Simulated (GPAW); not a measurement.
# Magnetic state of CeCoSi from several starts

Does CeCoSi prefer parallel or opposed moments, or none?

Method: PBE with U = 6 eV on Ce f; plane waves with GPAW's PAW setups, scalar-relativistic, in GPAW 26.7.0.

### 1. Starting point

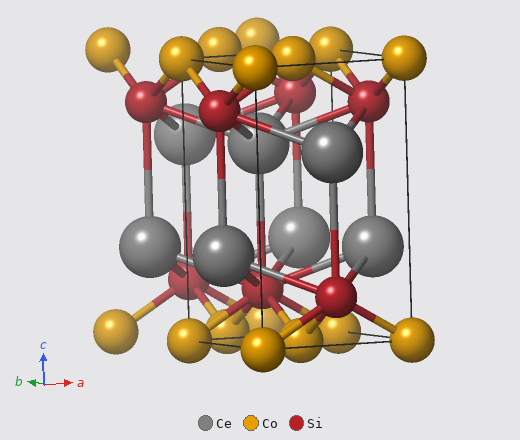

The starting structure, seen from a free direction (cerium grey, cobalt orange, silicon red). 1×2×1 cells are drawn. Some periodic images of atoms are drawn too.

Coordinates:

```
Ce Co Si
1.0
     4.02433    0.00000    0.00000
     0.00000    4.02433    0.00000
     0.00000    0.00000    6.84343
Ce Co Si
2 2 2
Direct
  0.00000 0.50000 0.31677
  0.50000 0.00000 0.68323
  0.00000 0.00000 0.00000
  0.50000 0.50000 0.00000
  0.00000 0.50000 0.83063
  0.50000 0.00000 0.16937
```

The cell comes from a database of computed structures and need not be the stable phase.

### 2. Order 1, typed as ferro ++++

Parallel moments need no larger cell; this start tests for a ferromagnetic state only. A Hubbard term is added for the open shell, at a value in common use.

The input, order1.py:

```python
import json
import numpy as np
from ase import Atoms
from ase.parallel import paropen, parprint
from gpaw import GPAW

atoms = Atoms(['Ce', 'Ce', 'Co', 'Co', 'Si', 'Si'],
    cell=[[4.0243324, 0.0, 0.0],
         [0.0, 4.0243324, 0.0],
         [0.0, 0.0, 6.84343153]],
    scaled_positions=[[0.0, 0.5, 0.31676804],
         [0.5, 0.0, 0.68323196],
         [0.0, 0.0, 0.0],
         [0.5, 0.5, 0.0],
         [0.0, 0.5, 0.83063469],
         [0.5, 0.0, 0.16936531]],
    pbc=True,
    magmoms=[1.0, 1.0, 2.0, 2.0, 0.0, 0.0])
atoms.calc = GPAW(mode={'name': 'pw', 'ecut': 700},
    xc='PBE',
    kpts={'size': (10, 10, 6), 'gamma': True},
    occupations={'name': 'fermi-dirac', 'width': 0.1},
    convergence={'density': 1e-05, 'energy': 1e-05},
    maxiter=200,
    setups={'Ce': ':f,6.0'},
    txt='order1.txt')
e = atoms.get_potential_energy(force_consistent=True)
res = {'free_energy': e, 'energy_sigma0': atoms.get_potential_energy(), 'fermi_energy': atoms.calc.get_fermi_level()}
res['moments'] = atoms.get_magnetic_moments().tolist()
res['total'] = atoms.get_magnetic_moment()
parprint('site moments (muB):', np.round(res['moments'], 3))
parprint(f"total moment: {res['total']:.3f} muB")
parprint(f'free energy: {e:.6f} eV')
atoms.calc.write('order1.gpw')
with paropen('results.json', 'w') as f:
    json.dump(res, f)
```

Started as:

```
$ OMP_NUM_THREADS=1 mpirun -n 4 gpaw python order1.py > order1.log
```

Numbers of over 12 decimals in the logs are rounded to 6 here.

What it wrote:

```text
site moments (muB): [ 0.949  0.949  0.345  0.345 -0.011 -0.011]
total moment: 2.727 muB
free energy: -40.895135 eV

--- order1.txt ---
Input parameters:
  mode=PW(ecut=700),
  convergence={'density': 1e-05, 'energy': 1e-05},
  kpts=MonkhorstPack(size=(10, 10, 6), gamma=True),
  maxiter=200,
  occupations=Occupations(name='fermi-dirac', width=0.1),
  setups={'Ce': ':f,6.0'},
  xc=XC(name='PBE')

Diagonalizing LCAO Hamiltonian
Converting LCAO to pw mode
   .---------.
  /|         |
 *Si         |
 | |         |
 | |         |
 | |  Ce     |
 |Ce         |
 | |         |
 | .---------.
 |/   Sio   /
 Co--------*

Atoms  # Å, Bohr magnetons
|   | symbol |        x |        y |        z |    initial magnetic moments |
|---|--------|----------|----------|----------|-----------------------------|
| 0 |     Ce | 0.000000 | 2.012166 | 2.167780 | ( 0.0000,  0.0000,  1.0000) |
| 1 |     Ce | 2.012166 | 0.000000 | 4.675651 | ( 0.0000,  0.0000,  1.0000) |
| 2 |     Co | 0.000000 | 0.000000 | 0.000000 | ( 0.0000,  0.0000,  2.0000) |
| 3 |     Co | 2.012166 | 2.012166 | 0.000000 | ( 0.0000,  0.0000,  2.0000) |
| 4 |     Si | 0.000000 | 2.012166 | 5.684392 | ( 0.0000,  0.0000,  0.0000) |
| 5 |     Si | 2.012166 | 0.000000 | 1.159040 | ( 0.0000,  0.0000,  0.0000) |

Unit cell  # Å
| periodic |        x |        y |        z |  lengths |    angles |
|----------|----------|----------|----------|----------|-----------|
|      yes | 4.024332 | 0.000000 | 0.000000 | 4.024332 | 90.000000 |
|      yes | 0.000000 | 4.024332 | 0.000000 | 4.024332 | 90.000000 |
|      yes | 0.000000 | 0.000000 | 6.843432 | 6.843432 | 90.000000 |

Number of symmetries: 8

BZ-sampling:
  Number of BZ points: 600
  Number of IBZ points: 84

  Monkhorst-Pack size: [10, 10, 6]
  Monkhorst-Pack shift: [0.05, 0.05, 0.083333]

K-points  # in reciprocal-cell coordinates
|     |                                coordinates |     weight |
|-----|--------------------------------------------|------------|
|   0 | (  0.00000000,   0.00000000,   0.00000000) | 0.00166667 |
|   1 | (  0.00000000,   0.00000000,   0.16666667) | 0.00333333 |
|   2 | (  0.00000000,   0.00000000,   0.33333333) | 0.00333333 |
|   3 | (  0.00000000,   0.00000000,   0.50000000) | 0.00166667 |
|   4 | (  0.10000000,   0.00000000,   0.00000000) | 0.00666667 |
|   5 | (  0.10000000,   0.00000000,   0.16666667) | 0.01333333 |
|   6 | (  0.10000000,   0.00000000,   0.33333333) | 0.01333333 |
|   7 | (  0.10000000,   0.00000000,   0.50000000) | 0.00666667 |
|   8 | (  0.10000000,   0.10000000,   0.00000000) | 0.00666667 |
|   9 | (  0.10000000,   0.10000000,   0.16666667) | 0.01333333 |
| ... |                                            |            |
|  83 | (  0.50000000,   0.50000000,   0.50000000) | 0.00166667 |

Plane wave coefficients: 4694
Cutoff: 700.0 eV

Spin-components: 2 (collinear spins)
Bands:           38
Projectors:      38
Spin-degeneracy: 1
Datatype:        complex128

Parallelization:
  kpt:    4
  domain: 1
  band:   1

Density:
  Valence electrons: 50.0
  Components: 2
  Grid points: [25 25 42]
  Charge: 0.0  # |e|

Potential:
  Grid points: [25 25 42]

species:
  Ce:
    name:    Cerium
    Z:       58.0
    valence: 12
    core:    46
    charge:  0.0  # [|e|]
    Hubbard: {U: 6.0,  # eV
              l: 3,
              scale: True}
    compensation charges:
      type: gauss
      rc: 0.35  # [Å]
      lmax: 2
    cutoffs:
      filter: 1.17  # [Å]
      core: 2.14  # [Å]
    projectors
    | kind |    occ | energy [eV] | rcut [Å] |
    |------|--------|-------------|----------|
    |   5s |  2.000 |     -40.589 |    1.164 |
    |   6s |  2.000 |      -3.745 |    1.164 |
    |   5p |  6.000 |     -23.225 |    1.164 |
    |   6p |  0.000 |      -1.348 |    1.164 |
    |   5d |  1.000 |      -3.058 |    1.164 |
    |   4f |  1.000 |      -5.376 |    1.164 |
    |    d |        |      24.153 |    1.164 |
    |    f |        |      21.835 |    1.164 |

    Using partial waves for Ce as LCAO basis

  Co:
    name:    Cobalt
    Z:       27.0
    valence: 9
    core:    18
    charge:  0.0  # [|e|]
    compensation charges:
      type: gauss
      rc: 0.32  # [Å]
      lmax: 2
    cutoffs:
      filter: 1.87  # [Å]
      core: 2.55  # [Å]
    projectors
    | kind |    occ | energy [eV] | rcut [Å] |
    |------|--------|-------------|----------|
    |   4s |  2.000 |      -5.469 |    1.005 |
    |   4p |  0.000 |      -1.277 |    1.058 |
    |   3d |  7.000 |      -8.205 |    1.005 |
    |    s |        |      21.742 |    1.005 |
    |    p |        |      25.934 |    1.058 |
    |    d |        |      19.007 |    1.005 |

    Using partial waves for Co as LCAO basis

  Si:
    name:    Silicon
    Z:       14.0
    valence: 4
    core:    10
    charge:  0.0  # [|e|]
    compensation charges:
      type: gauss
      rc: 0.33  # [Å]
      lmax: 2
    cutoffs:
      filter: 1.86  # [Å]
      core: 2.06  # [Å]
    projectors
    | kind |    occ | energy [eV] | rcut [Å] |
    |------|--------|-------------|----------|
    |   3s |  2.000 |     -10.812 |    1.058 |
    |   3p |  2.000 |      -4.081 |    1.058 |
    |    s |        |      16.399 |    1.058 |
    |    p |        |      23.130 |    1.058 |
    |    d |        |       0.000 |    1.058 |

    Using partial waves for Si as LCAO basis

Reference energy: -573786.753641  # eV

eigensolver:
  PPCG
  Converge bands: occupied
  niter=2

density mixing:
  MSR1-Mixer
  Pratt-step length: 0.05
  Maximum mixing coefficient: 0.75
  Old densities: 10
  SVD Regularization: 0.005
  Good broyden scale: 1.0
  Trust region scale: 1.0
  Backstep threshold: 4.0
  History deletion threshold: 6.0
  Fourier metric: weight=20.0, sigma=0.015

occupation numbers:
  Fermi-Dirac:
    width: 0.1000  # eV

poisson solver:
  ecut: 5600.0  # eV

xc functional:
  name: PBE with 2 nearest neighbor stencil

convergence criteria:
- Maximum integral of absolute [dens]ity change: 1e-05 electrons / valence electron
- Maximum [total energy] change in last 3 cyles: 1e-05 eV / valence electron
- Maximum integral of absolute [eigenst]ate change: 4e-08 eV^2 / valence electron
maximum number of iterations: 200

SCF iterations
|iter     |      energy | eigst |  dens |  magmom |
|---------|-------------|-------|-------|---------|
|iter:   1|  -39.033065 | +0.65 |       |  +6.0094|
|iter:   2|  -38.364400 | -0.48 | -0.82 |  +5.8546|
|iter:   3|  -39.049045 | -0.48 | -0.90 |  +5.2752|
|iter:   4|  -38.373279 | -0.54 | -0.86 |  +4.6983|
|iter:   5|  -38.584197 | -0.84 | -1.11 |  +3.9319|
|iter:   6|  -38.834971 | -0.66 | -1.24 |  +2.8861|
|iter:   7|  -38.758853 | -1.04 | -1.24 |  +2.2077|
|iter:   8|  -39.077072 | -1.21 | -1.64 |  +2.3913|
|iter:   9|  -39.078117 | -1.54 | -1.37 |  +2.3841|
|iter:  10|  -39.261312 | -1.40 | -1.38 |  +2.2811|
|iter:  11|  -39.419353 | -1.87 | -1.48 |  +2.4775|
|iter:  12|  -39.554614 | -0.98 | -1.31 |  +2.5693|
|iter:  13|  -39.262481 | -1.16 | -1.40 |  +2.4400|
|iter:  14|  -39.766631 | -1.57 | -1.45 |  +2.4974|
|iter:  15|  -40.808049 | -0.56 | -1.43 |  +2.6915|
|iter:  16|  -40.744879 | -1.58 | -1.84 |  +2.6770|
|iter:  17|  -40.844135 | -1.45 | -1.88 |  +2.8051|
|iter:  18|  -40.830177 | -2.42 | -1.92 |  +2.8025|
|iter:  19|  -40.837055 | -2.56 | -2.18 |  +2.7730|
|iter:  20|  -40.836823 | -3.23 | -2.64 |  +2.7536|
|iter:  21|  -40.836218 | -3.33 | -2.85 |  +2.7537|
|iter:  22|  -40.836604 | -4.01 | -2.88 |  +2.7367|
|iter:  23|  -40.836464c| -4.20 | -3.33 |  +2.7284|
|iter:  24|  -40.836433c| -5.41 | -3.83 |  +2.7278|
|iter:  25|  -40.836401c| -6.31 | -4.18 |  +2.7271|
|iter:  26|  -40.836379c| -6.69 | -4.48 |  +2.7267|
|iter:  27|  -40.836374c| -7.23 | -4.70 |  +2.7267|
|iter:  28|  -40.836374c| -7.55c| -4.66 |  +2.7267|
|iter:  29|  -40.836375c| -7.66c| -5.10c|  +2.7268|

Converged in 29 steps
Energy contributions relative to reference atoms: (reference = -573786.753641)

Energy contributions:
  Kinetic:          59.663466
  Coulomb:         -45.698773
  Zero:             -0.653860
  External:          0.000000
  Xc:              -54.088448
  Entropy:          -0.117521
  Spinorbit:         0.000000
  ----------------------------
  Free energy:     -40.895135
  Extrapolated:    -40.836375

dipole moment: (-45.204409, -45.204409, -36.874042)  # |e|*Ang

Total magnetic moment: (0.000000, 0.000000, 2.726826)

Local magnetic moments
|        x |        y |         z |
|----------|----------|-----------|
| 0.000000 | 0.000000 |  0.948766 |  # Ce   0
| 0.000000 | 0.000000 |  0.948766 |  # Ce   1
| 0.000000 | 0.000000 |  0.345429 |  # Co   2
| 0.000000 | 0.000000 |  0.345500 |  # Co   3
| 0.000000 | 0.000000 | -0.011063 |  # Si   4
| 0.000000 | 0.000000 | -0.011063 |  # Si   5

Fermi level: 10.755
Eigenvalues  # (at kpt = [0.000, 0.000, 0.000])
| band index |      eig [eV] | occ [0-1] |      eig [eV] | occ [0-1] |
|------------|---------------|-----------|---------------|-----------|
|          0 |       -23.618 |     1.000 |       -23.158 |     1.000 |
|        ... |               |           |               |           |
|         16 |         8.500 |     1.000 |         8.576 |     1.000 |
|         17 |         8.500 |     1.000 |         8.576 |     1.000 |
|         18 |         8.669 |     1.000 |         9.871 |     1.000 |
|         19 |         8.756 |     1.000 |         9.871 |     1.000 |
|         20 |         9.676 |     1.000 |         9.912 |     1.000 |
|         21 |         9.676 |     1.000 |        10.281 |     0.991 |
|         22 |         9.746 |     1.000 |        10.788 |     0.419 |
|         23 |        10.020 |     0.999 |        10.874 |     0.233 |
|         24 |        10.043 |     0.999 |        11.086 |     0.035 |
|         25 |        10.836 |     0.307 |        11.197 |     0.012 |
|         26 |        10.990 |     0.088 |        12.893 |     0.000 |
|         27 |        11.072 |     0.040 |        13.218 |     0.000 |
|         28 |        13.037 |     0.000 |        13.218 |     0.000 |
|         29 |        13.037 |     0.000 |        13.448 |     0.000 |
|         30 |        13.143 |     0.000 |        13.448 |     0.000 |
|        ... |               |           |               |           |
|         37 |        14.686 |     0.000 |        15.317 |     0.000 |

No gap
No difference between direct/indirect transitions
```

Elapsed: 5.3 min, on 4 MPI ranks of Arm Neoverse V2, shared host; peak memory 1.6 GiB; 21 min of CPU time.

Spin moment in the augmentation sphere by atom:

| atom | spin moment in the augmentation sphere (μB) |
| --- | --- |
| Ce1 | 0.949 |
| Ce2 | 0.949 |
| Co3 | 0.345 |
| Co4 | 0.345 |
| Si5 | -0.011 |
| Si6 | -0.011 |

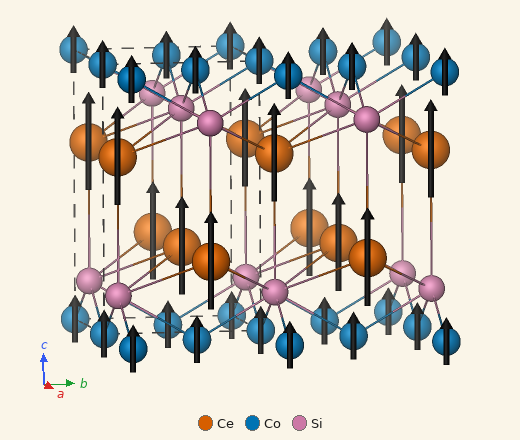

Spin moment in the augmentation sphere as arrows, the longest 0.949 μB. Up and down stand for the sign. Arrows give size and sign along the axis of quantisation, drawn up and down the page. Each arrow also spans its atom, so small moments look longer than they are. 2×2×1 cells are drawn. Some periodic images of atoms are drawn too.

Numbers from this step:

| Property | Result |
| --- | --- |
| magnetization | 2.727 μB |
| final state | ferromagnetic |

After 29 cycles the largest moment stands at 0.949 μB.

(Continued in part 2 of 2.)

[Logs and program files are shortened in this print: banners, set-up blocks, solver, clock and traceback lines can be left out without a mark of their own.]

[Logs are printed without paths, hosts, clocks, repeated set-up lines and the standing remarks that a program may print on its own settings, such as how far it seeks lower states.]

[Hosts, paths, dates, database ids (printed as entryN), source tags and the programs' standing remarks are cut or masked in the printed files.]

[Where a cell is said to come from a database of computed structures, the database is the Materials Project.]
